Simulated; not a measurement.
**BiBrO: 7 runs along one coordinate**

System: BiBrO (P4/nmm, 6 atoms in the cell).
Method: DFT PBEsol, scalar-relativistic, plane waves, PAW, no spin polarisation.

The 7 runs differ only in the geometry, by a shift of atoms along one path in a fixed cell. The shift s is measured from run 4: Br3 moves along the Cartesian direction (0.00, 0.00, −1.00), and Bi1, Bi2 and Br4 with it in fixed proportion. The structure derives from an entry of the Crystallography Open Database.

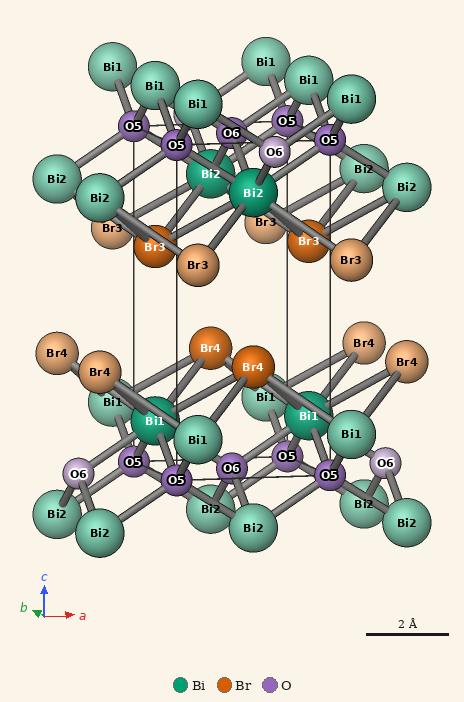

Figure 1. The structure of run 4 (ball-and-stick view of the cell of the calculation, seen slightly off an axis; neighbours outside the cell are drawn fainter; atoms are numbered from 1 in the order of the input).

### Input of run 4
```yaml
crystal:
  lattice:
    - [3.9060884189, 0.0, 0.0]
    - [0.0, 3.9060884189, 0.0]
    - [0.0, 0.0, 8.2837891341]
  atoms:
    - { symbol: Bi, position: [0.0, 0.5, 0.1495045531] }
    - { symbol: Bi, position: [0.5, 0.0, 0.8504954469] }
    - { symbol: Br, position: [0.0, 0.5, 0.669505926] }
    - { symbol: Br, position: [0.5, 0.0, 0.330494074] }
    - { symbol: O, position: [0.0, 0.0, 0.0] }
    - { symbol: O, position: [0.5, 0.5, 0.0] }
basis:
  ecutwfc: 420
kpoints:
  mp_grid: { grid: [8, 8, 4] }
hamiltonian:
  xc: pbesol
scf:
  occupations: { method: gaussian, width: 0.05 }
output:
  forces: true
  stress: true
  eigenvalues: true
```

Command:
```bash
dft run input.yaml --threads 2 --pin off --max-ram 5120MiB --backend cpu --events-out ev --progress --plain --runs-dir out
```

Lattice vectors (Å) and fractional positions of run 4:
```
   3.906088    0.000000    0.000000
   0.000000    3.906088    0.000000
   0.000000    0.000000    8.283789
Bi  0.000000  0.500000  0.149505
Bi  0.500000  0.000000  0.850495
Br  0.000000  0.500000  0.669506
Br  0.500000  0.000000  0.330494
O   0.000000  0.000000  0.000000
O   0.500000  0.500000  0.000000
```

Run 6 differs from it as follows:
```diff
-    - { symbol: Bi, position: [0.0, 0.5, 0.1495045531] }
-    - { symbol: Bi, position: [0.5, 0.0, 0.8504954469] }
-    - { symbol: Br, position: [0.0, 0.5, 0.669505926] }
-    - { symbol: Br, position: [0.5, 0.0, 0.330494074] }
+    - { symbol: Bi, position: [0.0, 0.5, 0.1531738627] }
+    - { symbol: Bi, position: [0.5, 0.0, 0.8468261373] }
+    - { symbol: Br, position: [0.0, 0.5, 0.6550198016] }
+    - { symbol: Br, position: [0.5, 0.0, 0.3449801984] }
```

### Results, with one run withheld

```csv
run,shift s of Br3 (Å),"free energy per atom, from the lowest run given (meV)",pressure (GPa),gap on the mesh (eV),force along the path (eV/Å)
1,−0.0600,8.47,2.30,2.10,0.906
2,−0.0450,6.35,2.00,2.10,0.792
3,−0.0300,4.52,1.70,2.10,0.678
4,0.0000,1.69,1.11,2.10,0.451
5,0.0300,0.00,0.55,2.11,0.225
6,0.1200,?,?,?,?
7,0.1500,4.60,−1.51,2.19,−0.689
```

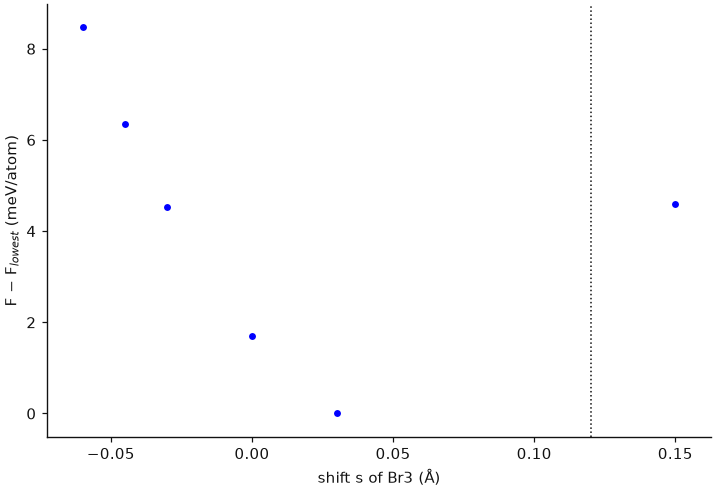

Figure 2. Free energy per atom of the runs given; the dotted line marks run 6.

Fit the runs given and predict run 6.

A cubic polynomial in the coordinate, fitted to the 6 runs given, misses them by under 0.01 meV per atom. With x = s − 0.0075, it reads F = 1.1628 − 65.874 x + 629 x² + 17.879 x³ (meV per atom). At run 6 it gives 1.74 meV per atom, and the run itself gives 1.73. The slope of the fit gives a force −dF/ds of −0.458 eV/Å along the path (summed over the atoms that move), and the printed forces give −0.458 eV/Å. The fit has its minimum at s = 0.0597 Å. The gap on the mesh goes, without turning, from 2.10 eV in run 1 to 2.19 eV in run 7; run 6 has 2.16 eV. These are gaps of this functional on this mesh, which can miss the band edges; they aren't the measured gap.

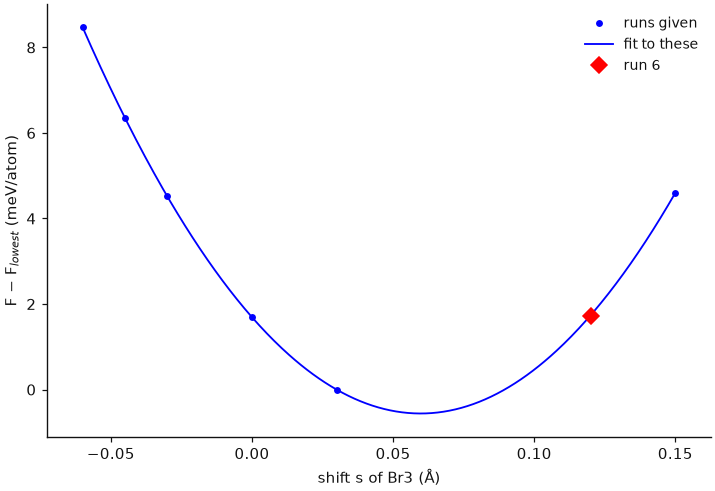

Figure 3. The fit and the withheld run.

### Output, shortened to warnings, some set-up lines, iterations and results (run 6)
```
Basis set: ecut = 420 eV, 2499 PW (Γ), exchange–correlation on 54×54×120 points (8 copies of the dense FFT grid, shifted against one another)
Symmetry: 16 space group operations
k-points: 45 of 256
Initial density: superposition of atomic densities (neutral atoms: chi_scale 0, normalization atom), corrected by the library's trained network
[...]
SCF iter   1: F=—  HF=-31080.604086 eV  |F-HF|=—  |Δ(HF+E_count)|=         —  Δρ=1.03e-2  dr2=1.23e-1  ethr=1.77e-3  ⟨swp⟩=6.7  Hψ=7144  notcnv=0
SCF iter   2: F=—  HF=-31080.578535 eV  |F-HF|=—  |Δ(HF+E_count)|=   2.56e-2  Δρ=3.44e-3  dr2=1.72e-2  ethr=2.20e-4  ⟨swp⟩=2.0  Hψ=2575  notcnv=0  defer=79
SCF iter   3: F=—  HF=-31080.574995 eV  |F-HF|=—  |Δ(HF+E_count)|=   3.54e-3  Δρ=6.97e-4  dr2=7.20e-4  ethr=3.07e-5  ⟨swp⟩=2.3  Hψ=2139  notcnv=0  defer=34
SCF iter   4: F=—  HF=-31080.574926 eV  |F-HF|=—  |Δ(HF+E_count)|=   7.00e-5  Δρ=1.09e-4  dr2=1.32e-5  ethr=1.29e-6  ⟨swp⟩=2.9  Hψ=2184  notcnv=0  defer=34
SCF iter   5: F=—  HF=-31080.574943 eV  |F-HF|=—  |Δ(HF+E_count)|=   1.78e-5  Δρ=2.96e-5  dr2=1.23e-6  ethr=2.36e-8  ⟨swp⟩=2.4  Hψ=2714  notcnv=0  defer=34
SCF iter   6: F=—  HF=-31080.574944 eV  |F-HF|=—  |Δ(HF+E_count)|=   6.20e-7  Δρ=6.96e-6  dr2=1.01e-7  ethr=2.19e-9  ⟨swp⟩=2.0  Hψ=2105  notcnv=0  defer=34
SCF iter   7: F=-31080.574944 eV  HF=-31080.574944 eV  |F-HF|=3.99e-9  |Δ(HF+E_count)|=   4.50e-8  Δρ=1.76e-6  dr2=8.76e-9  ethr=1.79e-10  ⟨swp⟩=9.7  Hψ=7016  notcnv=0
SCF 1 converged in 7 iterations: F = -31080.574944 eV  dr2 = 8.76e-9
SCF converged after 7 iterations
Free energy (F): -31080.574944 eV
Harris-Foulkes:  -31080.574944 eV  (|F-HF|=3.99e-9)
Internal energy: -31080.574944 eV  (E = F + TS)
E sigma→0 (E₀):  -31080.574944 eV
Fermi energy:    8.277569 eV
--- Per-component energies (eV) ---
  E_band       = -244.299063
  E_kinetic    = 1217.018238
  E_local      = -5595.853614  (includes V_loc(G=0)·N_el)
  E_nonlocal   = 1370.250611
  E_hartree    = 2059.530488
  E_xc         = -970.969078
  E_vxc        = -684.763137  (∫ρ·V_xc dr)
  E_paw        = -25729.070384  (= ΣΔE_a)
  E_vpaw       = -670.021268  (= ΣTr[D̂ρ^β])
  E_aug_tail   = 0.003932  (compensation charges beyond the density's cutoff)
  E_ewald      = -3431.919758
  E_core_change = 0.434621  (= ΣΔE_core)
  E_smearing   = -0.000000  (= −TS)
  E_closure    = 0.000000  (closes the sum)
  Σ components = -31080.574944   (vs F -31080.574944, Δ=0.00e0)
--- Forces (eV/Å), atoms counted from 1 ---
  atom   1  Bi     0.00000000     0.00000000    -0.12911103
  atom   2  Bi     0.00000000     0.00000000     0.12911103
  atom   3  Br     0.00000000     0.00000000     0.19613442
  atom   4  Br     0.00000000     0.00000000    -0.19613442
  atom   5  O      0.00000000     0.00000000    -0.00000000
  atom   6  O      0.00000000     0.00000000     0.00000000
  max |Σ_I F_I| component: 2.78e-17 eV/Å
--- Stress (GPa, compression-positive) ---
       -0.830522       0.000000       0.000000
        0.000000      -0.830522       0.000000
        0.000000       0.000000      -1.416830
  P = ⅓ Tr σ = -1.0260 GPa (-10.260 kbar)
```

Notes: Spin–orbit coupling is left out, which matters for Bi.

Timing: 7 timed runs behind this (PBEsol single point; inputs of 6 atoms) took 6.3 to 6.6 s of wall time each (median 6.4 s), on 2 threads of Arm Neoverse V1. The hosts were shared, and the program was a development build.
